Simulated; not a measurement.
# Li_i (8-fold void) in LiF (Fm-3m), charge 0

How does the lattice of LiF (Fm-3m) respond to Li_i (8-fold void) at charge 0, and which states lie at the filling edge? The model is a cell of 54 host atoms with 1 Li put in.

Method: plane-wave PAW DFT, PBEsol and HSE06; relaxation and single points of a defect supercell.

### 1. The starting structure

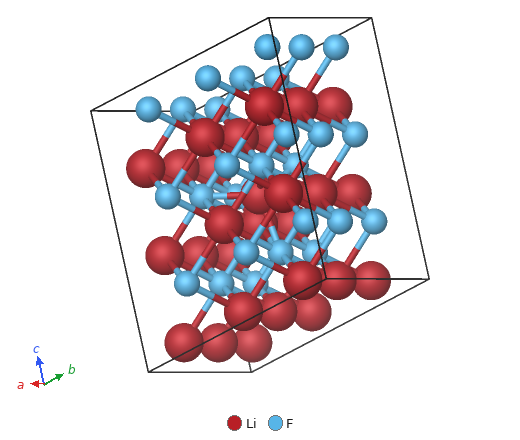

Start, viewed slightly off an axis; lithium red, fluorine blue. Bonds to atoms that aren't drawn are left out.

The cell holds 55 atoms: 28 Li and 27 F. Cell: a = 8.499 Å, b = 8.499 Å, c = 8.499 Å, α = 60.0°, β = 60.0°, γ = 60.0°. It derives from LiF (space group Fm-3m). Nearest the centre at fractional (0.083, 0.750, 0.750): Li55 at 0.00 Å, Li17 at 1.73 Å, F54 at 1.73 Å, F16 at 1.73 Å, F12 at 1.73 Å, Li5 at 1.73 Å, Li13 at 1.73 Å, Li35 at 1.73 Å.

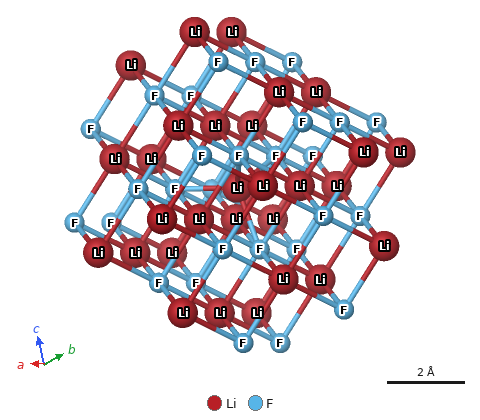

The atoms within 5 Å of the centre.

As a file:

```xyz
55
Lattice="0.0000 6.0099 6.0099 6.0099 0.0000 6.0099 6.0099 6.0099 0.0000" Properties=species:S:1:pos:R:3 pbc="T T T"
Li    0.0000    0.0000    0.0000
F     2.0033    2.0033    2.0033
Li    2.0033    2.0033    0.0000
F     4.0066    4.0066    2.0033
Li    4.0066    4.0066    0.0000
F     6.0099    6.0099    2.0033
Li    2.0033    0.0000    2.0033
F     4.0066    2.0033    4.0066
Li    4.0066    2.0033    2.0033
F     6.0099    4.0066    4.0066
Li    6.0099    4.0066    2.0033
F     8.0132    6.0099    4.0066
Li    4.0066    0.0000    4.0066
F     6.0099    2.0033    6.0099
Li    6.0099    2.0033    4.0066
F     8.0132    4.0066    6.0099
Li    8.0132    4.0066    4.0066
F    10.0165    6.0099    6.0099
Li    0.0000    2.0033    2.0033
F     2.0033    4.0066    4.0066
Li    2.0033    4.0066    2.0033
F     4.0066    6.0099    4.0066
Li    4.0066    6.0099    2.0033
F     6.0099    8.0132    4.0066
Li    2.0033    2.0033    4.0066
F     4.0066    4.0066    6.0099
Li    4.0066    4.0066    4.0066
F     6.0099    6.0099    6.0099
Li    6.0099    6.0099    4.0066
F     8.0132    8.0132    6.0099
Li    4.0066    2.0033    6.0099
F     6.0099    4.0066    8.0132
Li    6.0099    4.0066    6.0099
F     8.0132    6.0099    8.0132
Li    8.0132    6.0099    6.0099
F    10.0165    8.0132    8.0132
Li    0.0000    4.0066    4.0066
F     2.0033    6.0099    6.0099
Li    2.0033    6.0099    4.0066
F     4.0066    8.0132    6.0099
Li    4.0066    8.0132    4.0066
F     6.0099   10.0165    6.0099
Li    2.0033    4.0066    6.0099
F     4.0066    6.0099    8.0132
Li    4.0066    6.0099    6.0099
F     6.0099    8.0132    8.0132
Li    6.0099    8.0132    6.0099
F     8.0132   10.0165    8.0132
Li    4.0066    4.0066    8.0132
F     6.0099    6.0099   10.0165
Li    6.0099    6.0099    8.0132
F     8.0132    8.0132   10.0165
Li    8.0132    8.0132    8.0132
F    10.0165   10.0165   10.0165
Li    9.0148    5.0082    5.0082
```

Screening for the image-charge correction: ε∞ = 2.09, ε0 = 9.46, from a response run on this crystal (DFPT, PBEsol) at that run's own cell.

The cell's shortest repeat is 8.5 Å.

Spin is on, and the cell's moment is fixed at 1 μB.

### 2. Relaxing the atoms, PBEsol

Random displacements of about 0.05 Å break the site symmetry at the start, so that the relaxation can reach a distorted minimum if there is one. Forces are taken at one point at (¼, ¼, ¼). The electron count is odd, so at least one spin is unpaired; this run locks the moment at 1 μB.

q0_M1.relax/input.yaml

```yaml
crystal:
  lattice:
    - [0.0, 2.00329385, 2.00329385]
    - [2.00329385, 0.0, 2.00329385]
    - [2.00329385, 2.00329385, 0.0]
  atoms:
    - { symbol: Li, position: [0.0, 0.0, 0.0] }
    - { symbol: F, position: [0.5, 0.5, 0.5] }
  supercell: [3, 3, 3]
  defects: [{ interstitial: { symbol: Li, position: [0.083333, 0.75, 0.75] } }]
basis:
  ecutwfc: 420
  xc_grid: 2
hamiltonian:
  xc: pbesol
  pseudopotentials: { kind: paw, paw: { folder: soft_1 }, xc_functional: pbe }
kpoints:
  mp_grid: { grid: [1, 1, 1], shift: [0.25, 0.25, 0.25] }
magnetization:
  spin_polarized: true
  initial_magnetization: 1
  spin_locking: { lock_magnetization: hard }
scf:
  occupations: { method: fixed }
  max_iter: 80
output:
  forces: true
  charged_corrections:
    epsilon: 2.09
    static_epsilon: 9.46
    defect_position: [0.083333, 0.75, 0.75]
relax:
  f_tol: 0.02
  max_steps: 60
  random_displacement: { amplitude: 0.05, seed: 2153 }
checkpoint:
  write: "../q0_M1.relax.run"
  compress: false
  write_wavefunctions: true
  write_every: 100000
```

Launch:

```console
$ dft run input.yaml --threads 8 --pin off --max-ram 18841MiB --backend cpu --events-out ev --progress --plain --runs-dir out
```

Numbers of over 12 decimals in the logs are rounded to 6 here.

The log of the run:

```text
[... repeated set-up lines and file paths are left out, and long positions are rounded to six places ...]
Engine: dft, aarch64-unknown-linux-gnu
Pseudopotentials: kind: paw
Pseudopotential: Li, paw, valence charge 3, recommended cutoff 420 eV (normal), soft_1/Li.paw
Pseudopotential: F, paw, valence charge 7, recommended cutoff 420 eV (normal), soft_1/F.paw
Functional definition: PBEsol
  exchange = pbesol_x
  correlation = pbesol_c
Crystal: 55 atoms, lattice volume = 434.138 Å³
Basis set: ecut = 420 eV, 8441 PW (Γ), exchange–correlation on 120×120×120 points (8 copies of the dense FFT grid, shifted against one another)
Bands: 192, of which v1, the nominal top of the filled ones, is band 137 counted from 1 (136 counted from 0)
Symmetry: 1 space group operations
k-points: 1
Non-local potential: Li, projectors of the file, l = 0: 3, l = 1: 2, l = 2: 1
Non-local potential: F, projectors of the file, l = 0: 2, l = 1: 2, l = 2: 1
PAW form: soft (Blöchl's): semilocal exchange-correlation on the pseudo side does not see the compensation charge
PAW frozen core: F, regenerated for the run's functional, and the local potential with it (the file was generated under x = pbe(κ = 0.804, μ = 0.219515), c = pbe(β = 0.066725))
PAW one-centre angular grid: Li, 110 points (default); XC on 64 Gauss nodes
PAW one-centre angular grid: F, 110 points (default); XC on 64 Gauss nodes
Initial density: superposition of atomic densities (chi_scale 0.1, normalization cell, long waves kept (reshape's long-wave potential 0.26 eV rms))
Starting moments: Σ|m| = 1 μB on 55 of 55 sites
Initial wavefunctions: pseudopotential atomic-orbital guess
Functional: x = pbesol(κ = 0.804, μ = 0.123457), c = pbesol(β = 0.046)
SCF iter   1: F=—  HF=-27371.854877 eV  |F-HF|=—  |Δ(HF+E_count)|=         —  Δρ=3.55e-2 (↑3.32e-2 ↓3.55e-2)  dr2=1.45e1  dr2_m=4.50e-2  M=1.000 μB ∫|m|=1.002 μB  β_m=0.30  ethr=3.10e-3  ⟨swp⟩=5.0  Hψ=1388  notcnv=0  defer=100
preconditioner: auto → Resta (q_TF=auto, 2.525 Å⁻¹)  ε∞=3.3  [insulator: Δε(μ)=0.650 eV  Ē_g=14.975 eV  n_scr=112 (ndim 8)  ℏωp=22.8 eV  f_vac=0.000  ε∞_Penn≈3.3]
spin=Collinear: Resta preconditioning applied to the charge; magnetization (m = ρ↑ − ρ↓) channel mixes plain (no charge-response kernel on spin).
SCF iter   2: F=—  HF=-27371.169403 eV  |F-HF|=—  |Δ(HF+E_count)|=   6.85e-1  Δρ=2.34e-2 (↑2.11e-2 ↓2.34e-2)  dr2=5.85e0  dr2_m=1.43e-2  M=1.000 μB ∫|m|=1.006 μB  β_m=0.53  ethr=3.10e-3  ⟨swp⟩=2.0  Hψ=409  notcnv=0  defer=102
SCF iter   3: F=—  HF=-27372.089293 eV  |F-HF|=—  |Δ(HF+E_count)|=   9.20e-1  Δρ=7.31e-3 (↑6.71e-3 ↓7.31e-3)  dr2=6.26e-1  dr2_m=1.44e-3  M=1.000 μB ∫|m|=1.021 μB  β_m=0.61  ethr=2.14e-3  ⟨swp⟩=2.5  Hψ=527  notcnv=0  defer=101
SCF iter   4: F=—  HF=-27372.128167 eV  |F-HF|=—  |Δ(HF+E_count)|=   3.89e-2  Δρ=1.26e-3 (↑1.26e-3 ↓1.23e-3)  dr2=1.58e-2  dr2_m=2.85e-4  M=1.000 μB ∫|m|=1.032 μB  β_m=0.78  ethr=2.29e-4  ⟨swp⟩=2.5  Hψ=516  notcnv=0  defer=106
SCF iter   5: F=—  HF=-27372.145303 eV  |F-HF|=—  |Δ(HF+E_count)|=   1.71e-2  Δρ=6.08e-4 (↑6.08e-4 ↓5.83e-4)  dr2=3.30e-3  dr2_m=1.08e-5  M=1.000 μB ∫|m|=1.033 μB  β_m=0.71  ethr=5.80e-6  ⟨swp⟩=2.5  Hψ=568  notcnv=0  defer=107
SCF iter   6: F=—  HF=-27372.145814 eV  |F-HF|=—  |Δ(HF+E_count)|=   5.12e-4  Δρ=1.23e-4 (↑1.23e-4 ↓1.23e-4)  dr2=1.29e-4  dr2_m=1.85e-6  M=1.000 μB ∫|m|=1.033 μB  β_m=0.73  ethr=1.21e-6  ⟨swp⟩=2.0  Hψ=556  notcnv=0  defer=107
SCF iter   7: F=—  HF=-27372.145921 eV  |F-HF|=—  |Δ(HF+E_count)|=   1.07e-4  Δρ=2.61e-5 (↑2.61e-5 ↓2.49e-5)  dr2=5.49e-6  dr2_m=3.39e-7  M=1.000 μB ∫|m|=1.034 μB  β_m=0.86  ethr=4.73e-8  ⟨swp⟩=2.0  Hψ=473  notcnv=0  defer=107
SCF iter   8: F=-27372.145933 eV  HF=-27372.145934 eV  |F-HF|=2.27e-7  |Δ(HF+E_count)|=   1.24e-5  Δρ=7.10e-6 (↑7.10e-6 ↓6.46e-6)  dr2=5.19e-7  dr2_m=8.72e-9  M=1.000 μB ∫|m|=1.034 μB  ethr=2.01e-9  ⟨swp⟩=3.0  Hψ=843  notcnv=0
SCF 1 converged in 8 iterations: F = -27372.145933 eV  dr2 = 5.19e-7
  greatest PAW one-centre occupation: 1.001 electrons in one spin orbital (limit 2), on the Li atom at site 54 (counted from 0), in its partial waves of l = 0
relax step   1: F+E_penalty+E_count = -27372.14593333 eV  Δ(F+E_penalty+E_count) = +0.000e0 eV  max|allowed force component| = 2.286e0 eV/Å  Δτ_max = 0.0000 Å  (8 SCF iters, dr2 threshold 1.00e-5 eV, accepted)
[... the SCF cycles and remarks between the steps are left out from here to the last step ...]
relax step   2: F+E_penalty+E_count = -27373.35210116 eV  Δ(F+E_penalty+E_count) = -1.206e0 eV  max|allowed force component| = 1.643e0 eV/Å  Δτ_max = 0.0954 Å  (5 SCF iters, dr2 threshold 1.00e-4 eV, accepted)
relax step   3: F+E_penalty+E_count = -27374.66653331 eV  Δ(F+E_penalty+E_count) = -1.314e0 eV  max|allowed force component| = 6.523e-1 eV/Å  Δτ_max = 0.2000 Å  (6 SCF iters, dr2 threshold 1.00e-4 eV, accepted)
relax step   4: F+E_penalty+E_count = -27374.96522742 eV  Δ(F+E_penalty+E_count) = -2.987e-1 eV  max|allowed force component| = 2.039e-2 eV/Å  Δτ_max = 0.1664 Å  (6 SCF iters, dr2 threshold 6.71e-5 eV, accepted)
relax step   5: F+E_penalty+E_count = -27374.96523055 eV  Δ(F+E_penalty+E_count) = -3.130e-6 eV  max|allowed force component| = 2.053e-2 eV/Å  Δτ_max = 0.0000 Å  (4 SCF iters, accepted)
SCF iter   1: F=—  HF=-27374.964807 eV  |F-HF|=—  |Δ(HF+E_count)|=         —  Δρ=4.99e-4 (↑4.59e-4 ↓4.99e-4)  dr2=1.19e-3  dr2_m=1.65e-5  M=1.000 μB ∫|m|=1.032 μB  β_m=0.30  ethr=1.00e-5  ⟨swp⟩=5.0  Hψ=679  notcnv=0  defer=107
SCF iter   2: F=—  HF=-27374.965105 eV  |F-HF|=—  |Δ(HF+E_count)|=   2.98e-4  Δρ=3.53e-4 (↑3.22e-4 ↓3.53e-4)  dr2=6.03e-4  dr2_m=8.28e-6  M=1.000 μB ∫|m|=1.032 μB  β_m=0.65  ethr=4.34e-7  ⟨swp⟩=1.0  Hψ=400  notcnv=0  defer=105
SCF iter   3: F=—  HF=-27374.965443 eV  |F-HF|=—  |Δ(HF+E_count)|=   3.39e-4  Δρ=5.76e-5 (↑5.41e-5 ↓5.76e-5)  dr2=3.79e-5  dr2_m=1.34e-7  M=1.000 μB ∫|m|=1.032 μB  β_m=0.59  ethr=2.21e-7  ⟨swp⟩=2.0  Hψ=507  notcnv=0  defer=95
SCF iter   4: F=—  HF=-27374.966019 eV  |F-HF|=—  |Δ(HF+E_count)|=   5.75e-4  Δρ=1.57e-5 (↑1.56e-5 ↓1.57e-5)  dr2=2.12e-6  dr2_m=5.87e-8  M=1.000 μB ∫|m|=1.032 μB  β_m=0.80  ethr=1.39e-8  ⟨swp⟩=2.0  Hψ=493  notcnv=0  defer=94
SCF iter   5: F=—  HF=-27374.966020 eV  |F-HF|=—  |Δ(HF+E_count)|=   6.88e-7  Δρ=3.38e-6 (↑2.85e-6 ↓3.38e-6)  dr2=1.15e-7  dr2_m=1.34e-9  M=1.000 μB ∫|m|=1.032 μB  β_m=0.82  ethr=7.76e-10  ⟨swp⟩=2.0  Hψ=553  notcnv=0  defer=94
SCF iter   6: F=-27374.966020 eV  HF=-27374.966020 eV  |F-HF|=2.83e-8  |Δ(HF+E_count)|=   2.33e-8  Δρ=2.05e-6 (↑2.05e-6 ↓1.93e-6)  dr2=3.85e-8  dr2_m=2.21e-10  M=1.000 μB ∫|m|=1.032 μB  ethr=3.66e-11  ⟨swp⟩=3.0  Hψ=828  notcnv=0
SCF 6 converged in 6 iterations: F = -27374.966020 eV  dr2 = 3.85e-8
relax step   6: F+E_penalty+E_count = -27374.96601966 eV  Δ(F+E_penalty+E_count) = -7.891e-4 eV  max|allowed force component| = 1.109e-2 eV/Å  Δτ_max = 0.0109 Å  (6 SCF iters, accepted)
NSCF: frozen V_eff on 1 k-points
the band table was solved once a step of the walk had ended and its energy, with any forces and stress, was formed, with the checks that follow a solve (1824 applications of the Hamiltonian). They found nothing against the state; [...]
SCF converged after 6 iterations
Stability checked in part: among states of this total moment the steps that led to this state did not find it unstable. No probe was made; neither looks for a lower state of another moment (fixed_total_moment; see scf.lower_state_search)
Magnetization: 1.0000 μB (137.0000 up, 136.0000 down)
Absolute magnetization: 1.0357 μB (∫|ρ↑−ρ↓|, with the PAW one-centre terms)
Spin contamination: 0.0005 ħ² per cell (⟨S²⟩ above its minimum at these occupations)
Per-site moments (μB) at R_I (Å): [(0.00544865, 0.818505), (0.00229654, 0.818792), (0.00582003, 0.818791), [... 52 left out ...]
Free energy (F): -27374.966020 eV
Harris-Foulkes:  -27374.966020 eV  (|F-HF|=2.83e-8)
Internal energy: -27374.966020 eV  (E = F + TS)
E sigma→0 (E₀):  -27374.966020 eV
Fermi energy:    10.171179 (↑ 10.171179, ↓ 1.074742) eV
--- Per-component energies (eV) ---
  E_band       = -3186.181026
  E_kinetic    = 5857.551057
  E_local      = -17550.391726  (includes V_loc(G=0)·N_el)
  E_nonlocal   = 1821.503582
  E_hartree    = 6063.933065
  E_xc         = -2331.424245
  E_vxc        = -3012.356940  (∫ρ·V_xc dr)
  E_paw        = -5988.025730  (= ΣΔE_a)
  E_vpaw       = -2430.370957  (= ΣTr[D̂ρ^β])
  E_aug_tail   = 0.026572  (compensation charges beyond the density's cutoff)
  E_ewald      = -15249.284546
  E_core_change = 1.145952  (= ΣΔE_core)
  E_smearing   = -0.000000  (= −TS)
  E_closure    = -0.000000  (closes the sum)
  Σ components = -27374.966020   (vs F -27374.966020, Δ=0.00e0)
--- Forces (eV/Å), atoms counted from 1 ---
  atom   1  Li    -0.00485944    -0.00052237    -0.00187809
  atom   2  F     -0.00806659    -0.00021984    -0.00097744
  [... 2 atoms left out ...]
  atom   5  Li    -0.00177919     0.00150784    -0.00011930
  [... 6 atoms left out ...]
  atom  12  F     -0.00261690     0.00183981    -0.00359556
  atom  13  Li    -0.00246068    -0.00024137     0.00006660
  [... 2 atoms left out ...]
  atom  16  F     -0.00025637    -0.00347098     0.00301529
  atom  17  Li    -0.00214842     0.00061293     0.00074532
  atom  18  F      0.00697226     0.00082931     0.00490379
  [... 16 atoms left out ...]
  atom  35  Li    -0.00135869    -0.00140670    -0.00287679
  [... 12 atoms left out ...]
  atom  48  F      0.00408996     0.00559925    -0.00670071
  [... 5 atoms left out ...]
  atom  54  F      0.00578302    -0.00432117    -0.00265477
  atom  55  Li    -0.00171472     0.00386962     0.00122866
  max |Σ_I F_I| component: 1.58e-5 eV/Å
--- Band table (eV) ---
  k-point 0 ↑: bands = ["-39.3849", "-39.2681", "-39.2620", "-39.2598", [... 184 left out ...] "18.3415", "18.3677", "18.8823", "19.2084"]
  k-point 0 ↓: bands = ["-39.3521", "-39.2360", "-39.2309", "-39.2290", [... 184 left out ...] "18.4713", "18.4757", "18.9981", "19.3368"]
--- Relaxed structure (6 steps of the walk, 6 accepted, 0 SCFs on fresh bases) ---
  F+E_penalty+E_count = -27374.96601966 eV   max|allowed force component| = 1.109e-2 eV/Å
  atoms:
    - { symbol: Li, position: [0.000331, 0.001500, 0.000925] }
    - { symbol: F, position: [0.166830, 0.166862, 0.166183] }
    [... 2 atoms left out ...]
    - { symbol: Li, position: [-0.018228, 0.055817, 0.647393] }
    [... 6 atoms left out ...]
    - { symbol: F, position: [0.168407, 0.497351, 0.833912] }
    - { symbol: Li, position: [-0.018071, 0.648090, 0.054919] }
    [... 2 atoms left out ...]
    - { symbol: F, position: [0.168441, 0.834463, 0.496534] }
    - { symbol: Li, position: [-0.018896, 0.647624, 0.646954] }
    - { symbol: F, position: [0.167889, 0.833534, 0.833215] }
    [... 16 atoms left out ...]
    - { symbol: Li, position: [0.389194, 0.648178, 0.647666] }
    [... 12 atoms left out ...]
    - { symbol: F, position: [0.831027, 0.497302, 0.832494] }
    [... 5 atoms left out ...]
    - { symbol: F, position: [0.830940, 0.834425, 0.833907] }
    - { symbol: Li, position: [0.083254, 0.749781, 0.748901] }
```

Elapsed: 17 s, on 8 threads of Arm Neoverse V2, shared host; peak memory 1.3 GiB; 2.1 min of CPU time.

The steps of the relaxation:

```
step  energy less that of the first step (eV)  largest force component (eV/Å)
   1                                   0.0000                          2.2860
   2                                  -1.2062                          1.6429
   3                                  -2.5206                          0.6523
   4                                  -2.8193                          0.0204
   5                                  -2.8193                          0.0205
   6                                  -2.8201                          0.0111
```

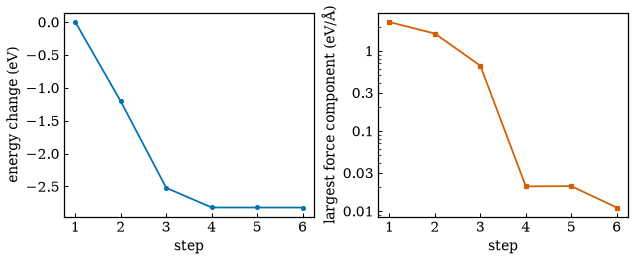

Energy and largest force along the relaxation.

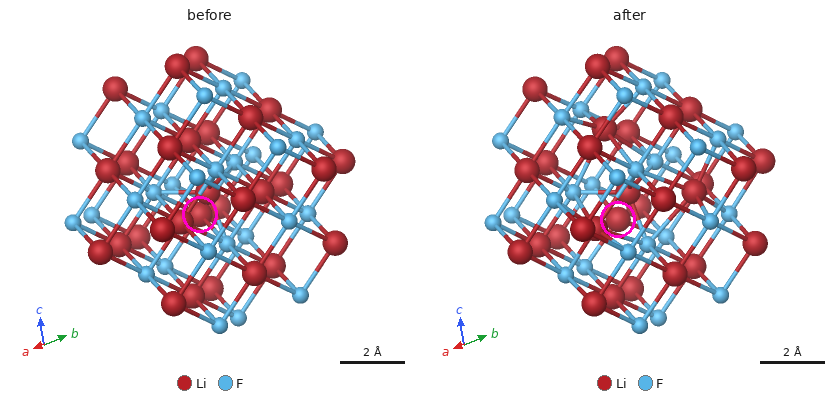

Before and after: the atoms that start within 5 Å of the centre. Li17, which moves most, is ringed if it is among them.

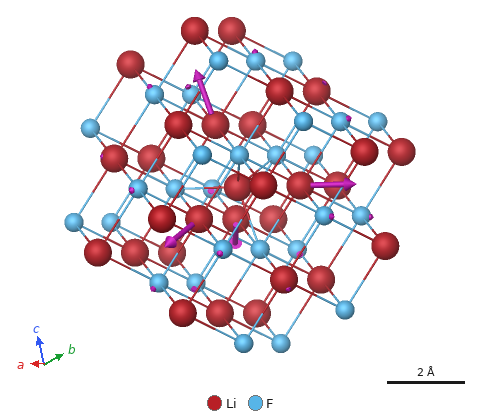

Displacements in the relaxation from the typed sites near the centre, exaggerated, the mean shift taken out; the longest in the cell stands for 0.40 Å.

The atoms that moved most (Å, from the sites as typed, ahead of the random displacement, the mean shift of all atoms taken out):

```
atom      dx      dy      dz  length
Li17  -0.229  -0.230  -0.230   0.398
 Li5   0.224  -0.224   0.224   0.388
Li13   0.223   0.223  -0.222   0.386
Li35  -0.221   0.223   0.223   0.385
 F52  -0.018  -0.032  -0.017   0.041
 F48  -0.017  -0.017  -0.032   0.040
 F10  -0.031  -0.018  -0.017   0.040
  F4   0.018  -0.015   0.031   0.039
```

The largest force component ends at 0.0111 eV/Å, within the tolerance of 0.02 eV/Å. The energy fell by 2.82 eV, counted from the randomly displaced start.

Neighbours of Li55 at the end:

```
atom  distance (Å)
 F54         1.751
 F16         1.751
 F12         1.752
 F18         1.754
Li35         2.123
Li13         2.124
 Li5         2.124
Li17         2.125
```

[end of part 1 of 2]

[Logs are printed without paths, hosts, clocks, repeated set-up lines and the standing remarks that a program may print on its own settings, such as how far it seeks lower states.]

[Hosts, paths, dates, database ids (printed as entryN), source tags and the programs' standing remarks are cut or masked in the printed files.]

[A defect's name tells the site on which it was built; relaxed atoms can leave that site.]

[For some hosts the program warned that the k-mesh of the response run may be too coarse for force constants and the static dielectric constant; such warnings are not shown here.]
